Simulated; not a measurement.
# Single-point calculation, with input and output: Ca2Os2O7 (part 1 of 2)

- system: Ca2Os2O7 (Imma, 22 atoms in the cell)
- method: DFT PBE+U, scalar-relativistic, plane waves, PAW, Ueff = 2 eV on Os d, spin-polarised

The structure derives from an entry of the Crystallography Open Database. Figures and captions count atoms from 1; the log counts them from 0 in places.

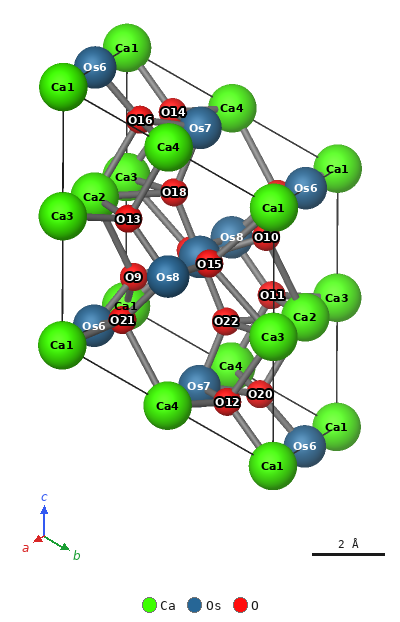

The structure (ball-and-stick view of the cell of the calculation, seen slightly off an axis; atoms are numbered from 1 in the order of the input).

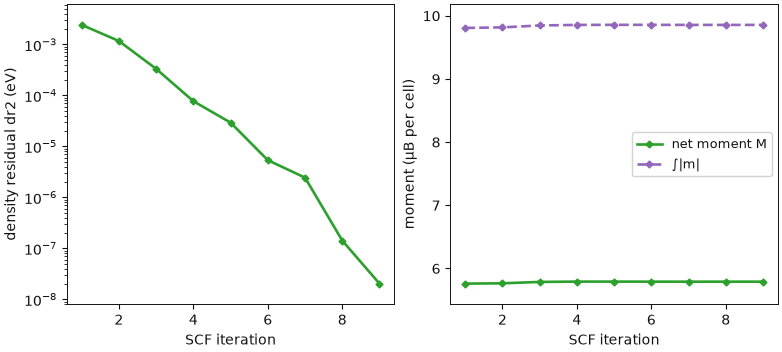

Convergence of the self-consistent field: density residual dr2 and magnetic moment against the SCF iteration. The residual falls at every step. The net moment stays at 5.8 μB per cell.

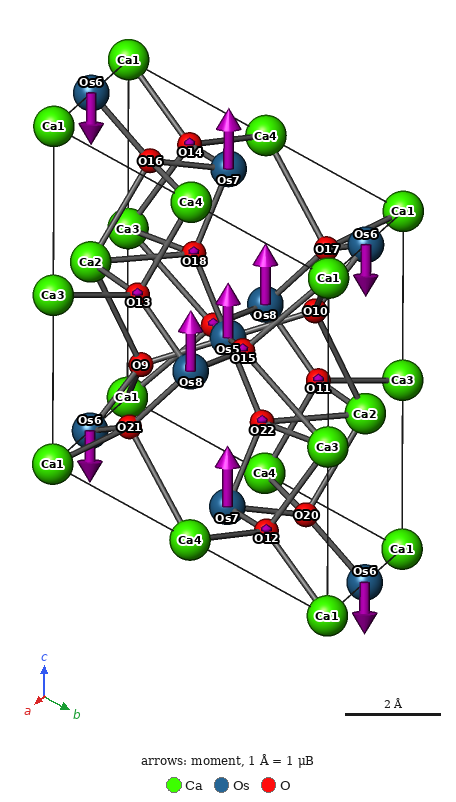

Magnetic moments of the sites as pink arrows (ball-and-stick view of the cell of the calculation, seen slightly off an axis; atoms are numbered from 1 in the order of the input); small moments hardly show. The run is collinear, so the axis drawn is arbitrary. Site moments: Os7, Os8 (1.33 μB); Os5 (1.20 μB); Os6 (−1.13 μB); O11, O12, O13, O14, O15, O18 and 2 more (0.16 μB). They are counted near the atoms and needn't add up to the moment of the cell.

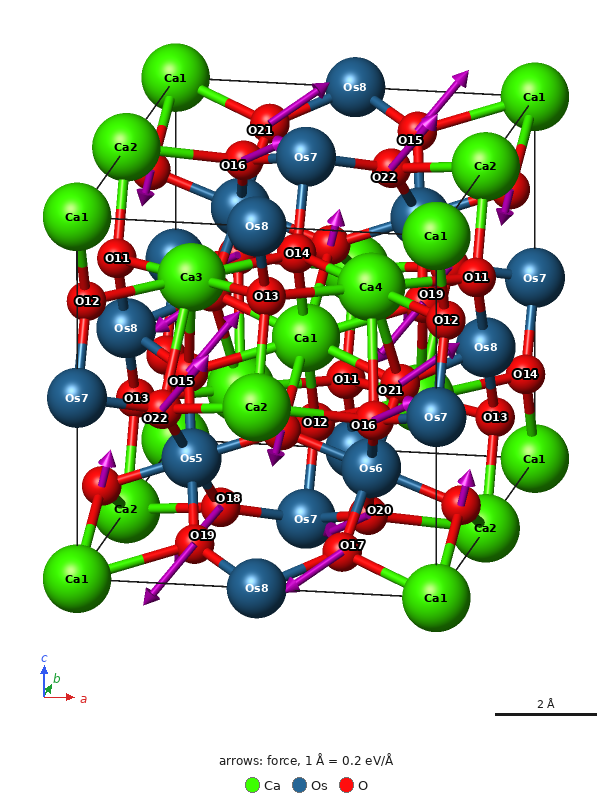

Forces on the atoms as pink arrows (ball-and-stick view of the cell 2 times as large as that of the calculation, set on its symmetry axes, seen slightly off an axis; atoms are numbered from 1 in the order of the input). The largest act on O15, O18, O19, O22 (0.32 eV/Å); O16, O17, O20, O21 (0.30 eV/Å); O9, O10 (0.16 eV/Å). The geometry is not a stationary point of this energy.

The input and output of the run follow.

## Input
```yaml
crystal:
  lattice:
    - [-3.6246031866, 5.115772249, 3.7267944083]
    - [3.6246031866, -5.115772249, 3.7267944083]
    - [3.6246031866, 5.115772249, -3.7267944083]
  atoms:
    - { symbol: Ca, position: [0.0, 0.0, 0.0] }
    - { symbol: Ca, position: [0.5, 0.0, 0.5] }
    - { symbol: Ca, position: [0.0, 0.0, 0.5] }
    - { symbol: Ca, position: [0.0, 0.5, 0.0] }
    - { symbol: Os, position: [0.5, 0.5, 0.5], spin: 3.0 }
    - { symbol: Os, position: [0.5, 0.0, 0.0], spin: -3.0 }
    - { symbol: Os, position: [0.5, 0.5, 0.0], spin: 3.0 }
    - { symbol: Os, position: [0.0, 0.5, 0.5], spin: 3.0 }
    - { symbol: O, position: [0.4101315932, 0.1601315932, 0.25] }
    - { symbol: O, position: [0.5898684068, 0.8398684068, 0.75] }
    - { symbol: O, position: [0.1341332502, 0.730084966, 0.4040482842] }
    - { symbol: O, position: [0.8260366818, 0.730084966, 0.0959517158] }
    - { symbol: O, position: [0.8658667498, 0.269915034, 0.5959517158] }
    - { symbol: O, position: [0.1739633182, 0.269915034, 0.9040482842] }
    - { symbol: O, position: [0.816259491, 0.6393921307, 0.587512797] }
    - { symbol: O, position: [0.5518793337, 0.2287466941, 0.912487203] }
    - { symbol: O, position: [0.183740509, 0.7712533059, 0.8231326397] }
    - { symbol: O, position: [0.4481206663, 0.3606078693, 0.6768673603] }
    - { symbol: O, position: [0.183740509, 0.3606078693, 0.412487203] }
    - { symbol: O, position: [0.4481206663, 0.7712533059, 0.087512797] }
    - { symbol: O, position: [0.816259491, 0.2287466941, 0.1768673603] }
    - { symbol: O, position: [0.5518793337, 0.6393921307, 0.3231326397] }
basis:
  ecutwfc: 420
  ecutrho_ratio: 4
kpoints:
  mp_grid: { grid: [4, 4, 4] }
hamiltonian:
  xc: pbe
  hubbard: { sites: [{ species: Os, l: d, u_eff: 2.0 }] }
scf:
  occupations: { method: gaussian, width: 0.05 }
  lower_state_search: "off"
output:
  forces: true
  stress: true
  eigenvalues: true
  populations: true
  hubbard: { sites: [{ species: Os, l: d }] }
magnetization:
  spin_polarized: true
checkpoint:
  read: start.run
  write: ck
  compress: false
  write_wavefunctions: false
  write_every: 100000
```

Command:
```bash
dft run input.yaml --threads 8 --pin off --max-ram 22528MiB --backend cpu --events-out ev --progress --plain --runs-dir out
```

## What the program printed
```
Ca: projections on atomic orbitals take those of the free atom [Ne] 3s2 3p6 4s2, of charge +0.00 (hamiltonian.pseudopotentials.projection_atoms); the dataset's partial waves leave at most 2.9e-7 of an orbital's norm unspanned inside its sphere
Os: projections on atomic orbitals take those of the free atom [Kr 4d10 4f14] 5s2 5p6 5d6 6s2, of charge +0.00 (hamiltonian.pseudopotentials.projection_atoms); the dataset's partial waves leave at most 7.8e-5 of an orbital's norm unspanned inside its sphere
O: projections on atomic orbitals take those of the free atom [He] 2s2 2p4, of charge +0.00 (hamiltonian.pseudopotentials.projection_atoms); the dataset's partial waves leave at most 1.9e-8 of an orbital's norm unspanned inside its sphere
Engine: dft, aarch64-unknown-linux-gnu
Pseudopotentials: kind: paw
Pseudopotential: Ca, paw, valence charge 10, recommended cutoff 420 eV (normal), Ca.paw
Pseudopotential: Os, paw, valence charge 16, recommended cutoff 420 eV (normal), Os.paw
Pseudopotential: O, paw, valence charge 6, recommended cutoff 420 eV (normal), O.paw
Functional definition: PBE
  parameter kappa = 0.804
  parameter beta = 0.06672455060314922
  exchange = pbe_x(kappa = kappa, mu = beta*pi^2/3)
  correlation = pbe_c(beta = beta)
Crystal: 22 atoms, lattice volume = 276.418 Å³
Basis set: ecut = 420 eV, 5389 PW (Γ), exchange–correlation on 100×100×100 points (8 copies of the dense FFT grid, shifted against one another)
Bands: 122, of which v1, the nominal top of the filled ones, is band 94 counted from 1 (93 counted from 0)
Symmetry: 4 space group operations
Space group: C2/m (ITA 12), of the structure as read, at distance tolerance 6.5e-5 Å
Magnetic group: BNS 12.58 (UNI 65), of the structure as read, at distance tolerance 6.5e-5 Å
k-points: 24 of 64
Non-local potential: Ca, projectors of the file, l = 0: 3, l = 1: 2, l = 2: 2
Non-local potential: Os, projectors of the file, l = 0: 3, l = 1: 2, l = 2: 2, l = 3: 1
Non-local potential: O, projectors of the file, l = 0: 2, l = 1: 2, l = 2: 1
PAW form: soft (Blöchl's): semilocal exchange-correlation on the pseudo side does not see the compensation charge
PAW one-centre angular grid: Ca, 110 points (default); XC on 64 Gauss nodes
PAW one-centre angular grid: Os, 590 points (default); XC on 64 Gauss nodes
PAW one-centre angular grid: O, 110 points (default); XC on 64 Gauss nodes
Initial density: read from a saved state, or passed on in memory by an earlier SCF of this step, an earlier step, the calling program or the single point that the run made first
Stability of the state it starts from, as read at its close in the collinear treatment: not read negative (Ritz values of 1 − χ₀K, real part plus size of imaginary part, from 0.68 to 0.74, by its mixing steps under the symmetry group of the SCF that read it); its run was given moments
Starting moments: Σ|m| = 12 μB on 4 of 22 sites; this step starts from the density that it was given
Initial wavefunctions: pseudopotential atomic-orbital guess
Functional: x = pbe(κ = 0.804, μ = 0.2195149727645171), c = pbe(β = 0.06672455060314922)
iter 1 solved again at ethr=1.45e-6 eV; its pass at ethr=3.10e-3 eV (dr2=2.73e-3 eV) is discarded
SCF iter   1: F=—  HF=-60747.093551 eV  |F-HF|=—  |Δ(HF+E_count)|=         —  Δρ=9.55e-4 (↑9.55e-4 ↓8.11e-4)  dr2=2.43e-3  dr2_m=1.30e-3  M=5.760 μB ∫|m|=9.808 μB  β_m=0.30  ethr=1.45e-6  ⟨swp⟩=4.5  Hψ=39004  notcnv=0  defer=1
preconditioner: auto → Kerker (q_TF=auto, 2.559 Å⁻¹)  [metal: Δε(μ)=0.026 eV  Ē_g=13.910 eV  σ=0.050 eV  W_gap=0.28  n_scr=64 (ndim 8)  ℏωp=27.2 eV  f_vac=0.039  D(μ)=1.94/eV (n_scr^D=8)]
spin=Collinear: Kerker preconditioning applied to the charge; magnetization (m = ρ↑ − ρ↓) channel mixes plain (no charge-response kernel on spin).
SCF iter   2: F=—  HF=-60747.093978 eV  |F-HF|=—  |Δ(HF+E_count)|=   4.27e-4  Δρ=7.14e-4 (↑7.14e-4 ↓6.67e-4)  dr2=1.17e-3  dr2_m=8.45e-4  M=5.765 μB ∫|m|=9.817 μB  β_m=0.65  ethr=1.29e-6  ⟨swp⟩=1.0  Hψ=5894  notcnv=0  defer=1
SCF iter   3: F=—  HF=-60747.094947 eV  |F-HF|=—  |Δ(HF+E_count)|=   9.69e-4  Δρ=2.26e-4 (↑2.05e-4 ↓2.26e-4)  dr2=3.33e-4  dr2_m=6.63e-5  M=5.787 μB ∫|m|=9.847 μB  β_m=0.70  ethr=6.23e-7  ⟨swp⟩=2.0  Hψ=10247  notcnv=0  defer=1
SCF iter   4: F=—  HF=-60747.094968 eV  |F-HF|=—  |Δ(HF+E_count)|=   2.14e-5  Δρ=7.24e-5 (↑7.01e-5 ↓7.24e-5)  dr2=7.72e-5  dr2_m=3.13e-6  M=5.792 μB ∫|m|=9.856 μB  β_m=0.80  ethr=1.77e-7  ⟨swp⟩=2.0  Hψ=10171  notcnv=0  defer=1
SCF iter   5: F=—  HF=-60747.094680 eV  |F-HF|=—  |Δ(HF+E_count)|=   2.88e-4  Δρ=3.93e-5 (↑3.23e-5 ↓3.93e-5)  dr2=2.93e-5  dr2_m=6.45e-7  M=5.792 μB ∫|m|=9.857 μB  β_m=0.90  ethr=4.11e-8  ⟨swp⟩=2.1  Hψ=7997  notcnv=0  defer=1
SCF iter   6: F=—  HF=-60747.094675 eV  |F-HF|=—  |Δ(HF+E_count)|=   5.25e-6  Δρ=1.53e-5 (↑1.53e-5 ↓1.31e-5)  dr2=5.37e-6  dr2_m=8.31e-8  M=5.791 μB ∫|m|=9.857 μB  β_m=0.95  ethr=1.56e-8  ⟨swp⟩=2.1  Hψ=7610  notcnv=0  defer=2
SCF iter   7: F=—  HF=-60747.094675 eV  |F-HF|=—  |Δ(HF+E_count)|=   1.58e-7  Δρ=1.82e-5 (↑1.29e-5 ↓1.82e-5)  dr2=2.44e-6  dr2_m=8.89e-8  M=5.791 μB ∫|m|=9.856 μB  β_m=0.79  ethr=2.85e-9  ⟨swp⟩=2.0  Hψ=8771  notcnv=0  defer=2
SCF iter   8: F=—  HF=-60747.094674 eV  |F-HF|=—  |Δ(HF+E_count)|=   3.16e-7  Δρ=3.47e-6 (↑3.47e-6 ↓3.44e-6)  dr2=1.42e-7  dr2_m=6.33e-9  M=5.791 μB ∫|m|=9.856 μB  β_m=0.89  ethr=1.30e-9  ⟨swp⟩=2.0  Hψ=8748  notcnv=0  defer=2
SCF iter   9: F=-60747.094674 eV  HF=-60747.094674 eV  |F-HF|=5.54e-9  |Δ(HF+E_count)|=   3.22e-8  Δρ=1.34e-6 (↑1.34e-6 ↓1.32e-6)  dr2=2.03e-8  dr2_m=1.74e-9  M=5.791 μB ∫|m|=9.856 μB  ethr=5.32e-11  ⟨swp⟩=6.2  Hψ=19888  notcnv=0
SCF 1 converged in 9 iterations: F = -60747.094674 eV  dr2 = 2.03e-8
  greatest PAW one-centre occupation: 1.000 electrons in one spin orbital (limit 2), on the Os atom at site 4 (counted from 0), in its partial waves of l = 0
WARN: this result may not be the lowest state: it starts from a saved state, and a run that led to that state saw a lower one. See that run's warnings
SCF converged after 9 iterations
Magnetization: 5.7906 μB (96.8953 up, 91.1047 down)
Absolute magnetization: 9.8760 μB (∫|ρ↑−ρ↓|, with the PAW one-centre terms)
Spin contamination: 2.1811 ħ² per cell (⟨S²⟩ above its minimum at these occupations)
Per-site moments (μB) at R_I (Å): [(0.010149562836228665, 0.9234183517799196), (0.010149562836228924, 0.9234183517799198), (0.01754685784414265, 0.9926369845627374), (0.010139193921479264, 0.9926369845627372), (1.2000795247875975, 0.7970035435118051), (-1.1315934985530098, 0.7970035435118051), (1.325046301732135, 0.8151323126663419), (1.325046301732136, 0.8151323126663419), (0.0011143208648931363, 0.7970035435118051), (0.0011143208648931129, 0.7970035435118051), (0.15726910249521148, 0.8151323126663419), (0.15726910249521123, 0.8151323126663419), (0.1572691024952115, 0.815132312666342), (0.15726910249521114, 0.8151323126663421), (0.16065452423447438, 0.8058541408378836), (-0.0018121454691400446, 0.8058541409706336), (-0.001812145469139789, 0.8058541409706337), (0.16065452423447416, 0.805854140837884), (0.16065452423447404, 0.8058541408378838), (-0.0018121454691400823, 0.8058541409706338), (-0.0018121454691397505, 0.8058541409706338), (0.16065452423447402, 0.8058541408378838)]
Free energy (F): -60747.094674 eV
Harris-Foulkes:  -60747.094674 eV  (|F-HF|=5.54e-9)
Internal energy: -60747.092374 eV  (E = F + TS)
E sigma→0 (E₀):  -60747.093524 eV
Entropy (-TS):   -0.002301 eV (-0.105 meV/atom)
Fermi energy:    10.470360 eV
--- Per-component energies (eV) ---
  E_band       = -1598.379666
  E_kinetic    = 5796.735239
  E_local      = -13981.328848  (includes V_loc(G=0)·N_el)
  E_nonlocal   = 920.996011
  E_hartree    = 5197.514701
  E_xc         = -2641.808778
  E_vxc        = -3129.572858  (∫ρ·V_xc dr)
  E_hubbard    = 7.133177  (on-site DFT+U / exact-exchange correction)
  E_vhub       = -8.700472  (the Hubbard potential's part of the band-sum identity)
  E_paw        = -41691.481052  (= ΣΔE_a)
  E_vpaw       = -1591.570292  (= ΣTr[D̂ρ^β])
  E_aug_tail   = 0.034608  (compensation charges beyond the density's cutoff)
  E_ewald      = -14354.887432
  E_smearing   = -0.002301  (= −TS)
  E_closure    = -0.000000  (closes the sum)
  Σ components = -60747.094674   (vs F -60747.094674, Δ=0.00e0)
```

Timing: the PBE+U single point behind this (22 atoms in its input) took 41 s of wall time on 8 threads of Arm Neoverse N1, with a peak memory of 2.7 GiB. The host was shared, so the time is rough. The program was a development build.
